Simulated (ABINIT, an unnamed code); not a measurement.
# Converging GW for BeTe (F-43m) in ABINIT

Wanted: a converged G0W0 gap of BeTe (F-43m), or an estimate of the limit.

Program: ABINIT 10.8.3. Level of theory: PBE and many-body steps on it, plane waves. Results are calculated unless marked as measured.

## (1) Starting point

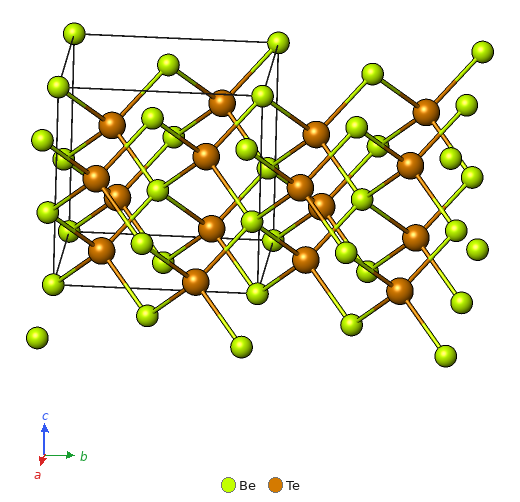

The cell as given, slightly off an axis (beryllium green, tellurium orange). 2×2×1 cells are drawn. This picture shows the conventional cell, with its axes. Bonds to atoms that aren't drawn are left out. Some periodic images of atoms are drawn too.

The cell and positions are those that the Materials Project relaxed with its own functionals (PBE, PBE+U or r2SCAN), kept fixed. Spin-orbit coupling is left out unless a step names it.

## (2) Empty states on the mesh, 6×6×6 mesh, 425 bands

This step: ABINIT 10.8.3; DFT, PBE, plane waves, norm-conserving pseudopotentials.

The sums over transitions need many empty states on a uniform mesh; this step solves for them.

run.abi

```
acell 3*1.0 Angstrom
rprim 
  -0.000000000000 2.831458787600 2.831458787600
  2.831458787600 0.000000000000 2.831458787600
  2.831458787600 2.831458787600 0.000000000000
ntypat 2
znucl 4 52
natom 2
typat 1 2
xred 
  0.000000000000 0.000000000000 0.000000000000
  0.750000000000 0.750000000000 0.750000000000
pp_dirpath "pseudos"
pseudos "Be.upf, Te.upf"
ecut 38
ngkpt 6 6 6
nshiftk 1
shiftk 0 0 0
kptopt 1
chksymbreak 0
irdden 1
istwfk *1
nband 425
prtvol 0
optdriver 6
gwr_task "HDIAGO"
paral_kgb 0
occopt 1
indata_prefix "in"
outdata_prefix "out"
tmpdata_prefix "tmp"
```

The run is started by

```
OMP_NUM_THREADS=1 mpirun -n 8 abinit run.abi > log
```

The log of the run:

```text
.Version 10.8.3 of ABINIT. v10.8.2 released Aug 2026.

 Symmetries : space group F-4 3 m (#216); Bravais cF (face-center cubic)
[... echo of the input left out ...]
== DATASET  1 ==================================================================
-   mpi_nproc: 8, omp_nthreads: 1 (-1 if OMP is not activated)

--- !DatasetInfo
iteration_state: {dtset: 1, }
dimensions: {natom: 2, nkpt: 16, mband: 425, nsppol: 1, nspinor: 1, nspden: 1, mpw: 3479, }
cutoff_energies: {ecut:  38.0, pawecutdg:  -1.0, }
[...]
Indirect band gap semiconductor
 Fundamental gap:     2.028 (eV)
   VBM:     3.976 (eV) at k: [ 0.0000E+00,  0.0000E+00,  0.0000E+00]
   CBM:     6.004 (eV) at k: [ 5.0000E-01,  5.0000E-01,  0.0000E+00]
 Direct gap:         3.658 (eV) at k: [ 0.0000E+00,  0.0000E+00,  0.0000E+00]

== END DATASET(S) ==============================================================
================================================================================

 -outvars: echo values of variables after computation  --------
           etotal      0.0000000000E+00
            nband         425
             nkpt          16
          spgroup         216
 [... the other variables as echoed above ...]

 Calculation completed.
```

The job ended after 56 s (8 MPI ranks of Arm Neoverse V2, shared host; peak memory 5.6 GiB).

Numbers from this step:

| Item | Value |
| --- | --- |
| gap | 2.028 eV |
| k of the valence top | 0, 0, 0 |
| k of the conduction bottom | 0.5, 0.5, 0 |
| least direct gap | 3.658 eV |
| k points computed | 16 |
| lowest point of the top converged band, above the valence top | 236.7247 eV |

On this mesh the gap is 2.028 eV.

The density comes from a self-consistent run that is not shown.

## (3) Screening, 6×6×6 mesh, 60 bands, screening to 114.3 eV

The RPA dielectric matrix is built and inverted for each q.

This step: RPA screening on PBE, plane waves, norm-conserving pseudopotentials.

run.abi: that of step 2 with these lines changed.

```diff
@@ -20,10 +20,11 @@
 chksymbreak 0
-irdden 1
 istwfk *1
-nband 425
-prtvol 0
-optdriver 6
-gwr_task "HDIAGO"
-paral_kgb 0
 occopt 1
+irdwfk 1
+optdriver 3
+nband 60
+ecuteps 4.2
+inclvkb 2
+awtr 1
+symchi 1
 indata_prefix "in"
```

The log of the run:

```text
.Version 10.8.3 of ABINIT. v10.8.2 released Aug 2026.

 Symmetries : space group F-4 3 m (#216); Bravais cF (face-center cubic)
[... echo of the input left out ...]
== DATASET  1 ==================================================================
-   mpi_nproc: 8, omp_nthreads: 1 (-1 if OMP is not activated)

--- !DatasetInfo
iteration_state: {dtset: 1, }
dimensions: {natom: 2, nkpt: 16, mband: 60, nsppol: 1, nspinor: 1, nspden: 1, mpw: 3479, }
cutoff_energies: {ecut:  38.0, pawecutdg:  -1.0, }
electrons: {nelect:   2.00000000E+01, charge:   0.00000000E+00, occopt:   1.00000000E+00, tsmear:   1.00000000E-02, }

 SCREENING: Calculation of the susceptibility and dielectric matrices

 Based on a program developped by R.W. Godby, V. Olevano, G. Onida, and L. Reining.
 Incorporated in ABINIT by V. Olevano, G.-M. Rignanese, and M. Torrent.
.Using double precision arithmetic ; gwpc =  8

[... cell and pseudopotentials left out ...]
--------------------------------------------------------------------------------

 ==== K-mesh for the wavefunctions ====
 Number of points in the irreducible wedge :    16
[... list of points left out ...]
 Together with 24 symmetry operations and time-reversal symmetry
 yields   216 points in the full Brillouin Zone.

 ==== Q-mesh for the screening function ====
 Number of points in the irreducible wedge :    16
[... list of points left out ...]
 Together with 24 symmetry operations and time-reversal symmetry
 yields   216 points in the full Brillouin Zone.

 setmesh: FFT mesh size selected  =    27x   27x   27
          total number of points  =        19683

 vcoul_init : cutoff-mode = AUXILIARY_FUNCTION
 q-points for optical limit:   1
     1)      0.000010    0.000020    0.000030

- screening: taking advantage of time-reversal symmetry
- Maximum band index for partially occupied states nbvw = 10
- Remaining bands to be divided among processors   nbcw = 50
- Number of bands treated by each node ~6

 Number of electrons calculated from density =   20.0000; Expected =   20.0000
 average of density, n =  0.065279
 r_s =    1.5407
 omega_plasma =   24.6457 [eV]

 calculating chi0 at frequencies [eV] :
  1    0.000000E+00    0.000000E+00
  2    0.000000E+00    2.464574E+01

--------------------------------------------------------------------------------
  q-point number  1        q = ( 0.000000, 0.000000, 0.000000) [r.l.u.]
--------------------------------------------------------------------------------
[... chi0 elements left out ...]
 For q-point:  0.000010 0.000020 0.000030
  dielectric constant =   7.2787
  dielectric constant without local fields =   8.3826

  Average fulfillment of the sum rule on Im[epsilon] for q-point    1 :     59.73  [%]
[... wings left out ...]
  q-point number  2        q = ( 0.166667, 0.000000, 0.000000) [r.l.u.]
--------------------------------------------------------------------------------
[... chi0 elements left out ...]
  Average fulfillment of the sum rule on Im[epsilon] for q-point    2 :     82.45  [%]

 [... 14 further q-points ...]
```

Elapsed: 27 s, on 8 MPI ranks; peak memory 1.5 GiB.

This step gave:

- ε∞ with local fields, on this mesh, along the program's q direction: 7.279
- the same without local fields: 8.383
- plasma frequency: 24.65 eV
- plane waves in the screening matrix: 137

Local fields lower ε∞ by 13 %.

## (4) 60 bands, 114.3 eV

The self-energy is evaluated for the states that the input lists, and the levels follow from it, in one-shot runs by the linearised quasiparticle equation.

This step: G0W0 on PBE, plane waves, norm-conserving pseudopotentials.

run.abi: that of step 3 with these lines changed.

```diff
@@ -23,8 +23,17 @@
 irdwfk 1
-optdriver 3
+optdriver 4
 nband 60
+gwcalctyp 0
+ecutsigx 38
+symsigma 1
+nkptgw 2
+kptgw 
+  0.0000000000 0.0000000000 0.0000000000
+  0.5000000000 0.5000000000 0.0000000000
+bdgw 
+  8 13
+  9 12
 ecuteps 4.2
-inclvkb 2
-awtr 1
-symchi 1
+irdscr 1
+ppmodel 1
 indata_prefix "in"
```

The log of the run:

```text
.Version 10.8.3 of ABINIT. v10.8.2 released Aug 2026.

 Symmetries : space group F-4 3 m (#216); Bravais cF (face-center cubic)
[... echo of the input left out ...]
== DATASET  1 ==================================================================
-   mpi_nproc: 8, omp_nthreads: 1 (-1 if OMP is not activated)

--- !DatasetInfo
iteration_state: {dtset: 1, }
dimensions: {natom: 2, nkpt: 16, mband: 60, nsppol: 1, nspinor: 1, nspden: 1, mpw: 3479, }
cutoff_energies: {ecut:  38.0, pawecutdg:  -1.0, }
electrons: {nelect:   2.00000000E+01, charge:   0.00000000E+00, occopt:   1.00000000E+00, tsmear:   1.00000000E-02, }

 SIGMA: Calculation of the GW corrections

 Based on a program developped by R.W. Godby, V. Olevano, G. Onida, and L. Reining.
 Incorporated in ABINIT by V. Olevano, G.-M. Rignanese, and M. Torrent.
.Using double precision arithmetic ; gwpc =  8

[... cell and pseudopotentials left out ...]
--------------------------------------------------------------------------------

 ==== K-mesh for the wavefunctions ====
 Number of points in the irreducible wedge :    16
[... list of points left out ...]
 Together with 24 symmetry operations and time-reversal symmetry
 yields   216 points in the full Brillouin Zone.

 ==== Q-mesh for screening function ====
 Number of points in the irreducible wedge :    16
[... list of points left out ...]
 Together with 24 symmetry operations and time-reversal symmetry
 yields   216 points in the full Brillouin Zone.

 vcoul_init : cutoff-mode = AUXILIARY_FUNCTION
 q-points for optical limit:   1
     1)      0.000010    0.000020    0.000030
 setmesh: FFT mesh size selected  =    45x   45x   45
          total number of points  =        91125

 Number of electrons calculated from density =   20.0000; Expected =   20.0000
 average of density, n =  0.065279
 r_s =    1.5407
 omega_plasma =   24.6457 [eV]

 === KS Band Gaps ===
  >>>> For spin  1
   Minimum direct gap =   3.6577 [eV], located at k-point      :   0.0000  0.0000  0.0000
   Fundamental gap    =   2.0277 [eV], Top of valence bands at :   0.0000  0.0000  0.0000
                                       Bottom of conduction at :   0.5000  0.5000  0.0000
 SIGMA fundamental parameters:
 PLASMON POLE MODEL  1
 number of plane-waves for SigmaX                 3479
 number of plane-waves for SigmaC and W            137
 number of plane-waves for wavefunctions          3479
 number of bands                                    60
 number of independent spin polarizations            1
 number of spinorial components                      1
 number of k-points in IBZ                          16
 number of q-points in IBZ                          16
 number of symmetry operations                      24
 number of k-points in BZ                          216
 number of q-points in BZ                          216
 number of frequencies for dSigma/dE                 9
 frequency step for dSigma/dE [eV]                0.25
 number of omega for Sigma on real axis              0
 max omega for Sigma on real axis  [eV]           0.00
 zcut for avoiding poles [eV]                     0.10

 EPSILON^-1 parameters (SCR file):
 dimension of the eps^-1 matrix on file            137
 dimension of the eps^-1 matrix used               137
 number of plane-waves for wavefunctions          3479
 number of bands                                    60
 number of q-points in IBZ                          16
 number of frequencies                               2
 number of real frequencies                          1
 number of imag frequencies                          1

 matrix elements of self-energy operator (all in [eV])

 Perturbative Calculation

--- !SelfEnergy_ee
iteration_state: {dtset: 1, }
kpoint     : [   0.000,    0.000,    0.000, ]
spin       : 1
KS_gap     :    3.658
QP_gap     :    5.233
Delta_QP_KS:    1.575
data: !SigmaeeData |
     Band     E0 <VxcDFT>   SigX SigC(E0)      Z dSigC/dE  Sig(E)    E-E0       E
        8   3.976 -12.492 -15.162   1.409   0.802  -0.247 -13.503  -1.011   2.965
        9   3.976 -12.492 -15.162   1.409   0.802  -0.247 -13.503  -1.011   2.965
       10   3.976 -12.492 -15.162   1.409   0.802  -0.247 -13.503  -1.011   2.965
       11   7.634 -10.191  -5.636  -3.850   0.801  -0.249  -9.627   0.564   8.198
       12   7.634 -10.191  -5.636  -3.850   0.801  -0.249  -9.627   0.564   8.198
       13   7.634 -10.191  -5.636  -3.850   0.801  -0.249  -9.627   0.564   8.198

--- !SelfEnergy_ee
iteration_state: {dtset: 1, }
kpoint     : [   0.500,    0.500,    0.000, ]
spin       : 1
KS_gap     :    4.602
QP_gap     :    5.922
Delta_QP_KS:    1.320
data: !SigmaeeData |
     Band     E0 <VxcDFT>   SigX SigC(E0)      Z dSigC/dE  Sig(E)    E-E0       E
        9   1.402 -11.285 -14.720   2.072   0.786  -0.273 -12.357  -1.071   0.330
       10   1.402 -11.285 -14.720   2.072   0.786  -0.273 -12.357  -1.071   0.330
       11   6.004  -8.757  -4.901  -3.551   0.815  -0.228  -8.508   0.248   6.252
       12   6.690  -9.557  -5.481  -3.575   0.809  -0.237  -9.152   0.405   7.095

== END DATASET(S) ==============================================================
================================================================================

 -outvars: echo values of variables after computation  --------
           etotal      0.0000000000E+00
            nband          60
             nkpt          16
          spgroup         216
 [... the other variables as echoed above ...]

 Calculation completed.
```

Wall time 4.1 s (8 MPI ranks); peak memory 1.2 GiB; 32 s of CPU time.

Numbers from this step:

```
G0W0 gap on the points computed              : 3.287 eV
starting gap on the mesh                     : 2.028 eV
k of the valence top                         : 0, 0, 0
k of the conduction bottom                   : 0.5, 0.5, 0
Z at the valence top                         : 0.802
Z at the conduction bottom                   : 0.815
least direct G0W0 gap on the computed points : 5.233 eV
```

The gap on the mesh goes from 2.03 eV to 3.29 eV, a correction of +1.26 eV.

## (5) Screening, 6×6×6 mesh, 176 bands, screening to 212.2 eV

This step: RPA screening on PBE, plane waves, norm-conserving pseudopotentials.

run.abi: that of step 4 with these lines changed.

```diff
@@ -23,17 +23,8 @@
 irdwfk 1
-optdriver 4
-nband 60
-gwcalctyp 0
-ecutsigx 38
-symsigma 1
-nkptgw 2
-kptgw 
-  0.0000000000 0.0000000000 0.0000000000
-  0.5000000000 0.5000000000 0.0000000000
-bdgw 
-  8 13
-  9 12
-ecuteps 4.2
-irdscr 1
-ppmodel 1
+optdriver 3
+nband 176
+ecuteps 7.8
+inclvkb 2
+awtr 1
+symchi 1
 indata_prefix "in"
```

The log of the run:

```text
.Version 10.8.3 of ABINIT. v10.8.2 released Aug 2026.

 Symmetries : space group F-4 3 m (#216); Bravais cF (face-center cubic)
[... echo of the input left out ...]
== DATASET  1 ==================================================================
-   mpi_nproc: 8, omp_nthreads: 1 (-1 if OMP is not activated)

--- !DatasetInfo
iteration_state: {dtset: 1, }
dimensions: {natom: 2, nkpt: 16, mband: 176, nsppol: 1, nspinor: 1, nspden: 1, mpw: 3479, }
cutoff_energies: {ecut:  38.0, pawecutdg:  -1.0, }
electrons: {nelect:   2.00000000E+01, charge:   0.00000000E+00, occopt:   1.00000000E+00, tsmear:   1.00000000E-02, }

 SCREENING: Calculation of the susceptibility and dielectric matrices

 Based on a program developped by R.W. Godby, V. Olevano, G. Onida, and L. Reining.
 Incorporated in ABINIT by V. Olevano, G.-M. Rignanese, and M. Torrent.
.Using double precision arithmetic ; gwpc =  8

[... cell and pseudopotentials left out ...]
--------------------------------------------------------------------------------

 ==== K-mesh for the wavefunctions ====
 Number of points in the irreducible wedge :    16
[... list of points left out ...]
 Together with 24 symmetry operations and time-reversal symmetry
 yields   216 points in the full Brillouin Zone.

 ==== Q-mesh for the screening function ====
 Number of points in the irreducible wedge :    16
[... list of points left out ...]
 Together with 24 symmetry operations and time-reversal symmetry
 yields   216 points in the full Brillouin Zone.

 setmesh: FFT mesh size selected  =    32x   32x   32
          total number of points  =        32768

 vcoul_init : cutoff-mode = AUXILIARY_FUNCTION
 q-points for optical limit:   1
     1)      0.000010    0.000020    0.000030

- screening: taking advantage of time-reversal symmetry
- Maximum band index for partially occupied states nbvw = 10
- Remaining bands to be divided among processors   nbcw = 166
- Number of bands treated by each node ~20

 Number of electrons calculated from density =   20.0000; Expected =   20.0000
 average of density, n =  0.065279
 r_s =    1.5407
 omega_plasma =   24.6457 [eV]

 calculating chi0 at frequencies [eV] :
  1    0.000000E+00    0.000000E+00
  2    0.000000E+00    2.464574E+01

--------------------------------------------------------------------------------
  q-point number  1        q = ( 0.000000, 0.000000, 0.000000) [r.l.u.]
--------------------------------------------------------------------------------
[... chi0 elements left out ...]
 For q-point:  0.000010 0.000020 0.000030
  dielectric constant =   7.2992
  dielectric constant without local fields =   8.4056

  Average fulfillment of the sum rule on Im[epsilon] for q-point    1 :    107.04  [%]
[... wings left out ...]
  q-point number  2        q = ( 0.166667, 0.000000, 0.000000) [r.l.u.]
--------------------------------------------------------------------------------
[... chi0 elements left out ...]
  Average fulfillment of the sum rule on Im[epsilon] for q-point    2 :    135.49  [%]

 [... 14 further q-points ...]
```

It took 2.6 min on 8 MPI ranks; peak memory 3.2 GiB; 21 min of CPU time.

Numbers from this step:

| Item | Value |
| --- | --- |
| ε∞ with local fields, on this mesh, along the program's q direction | 7.299 |
| the same without local fields | 8.406 |
| plasma frequency | 24.65 eV |
| plane waves in the screening matrix | 331 |

(Part 1 of 2 ends here.)

[Paths, hosts, dates, memory and timing lines, banners, echoed tables and standing remarks are left out of the program output.]

[Logs are printed without paths, hosts, clocks, repeated set-up lines and the standing remarks that a program may print on its own settings, such as how far it seeks lower states.]

[Runs of the session that timed out or met a known fault of the program may be left out.]

[Hosts, paths, dates, database ids (printed as entryN), source tags and the programs' standing remarks are cut or masked in the printed files.]

[G0W0 gaps are taken among the corrected bands and points alone; a level outside them can change the order at an edge.]

[Where the unnamed code stands beside ABINIT at settings called matched, ABINIT's density can come from a denser mesh and the files from another edition; pairs whose starting gaps differed by over 0.03 eV were left out, so agreement reads better than it is.]
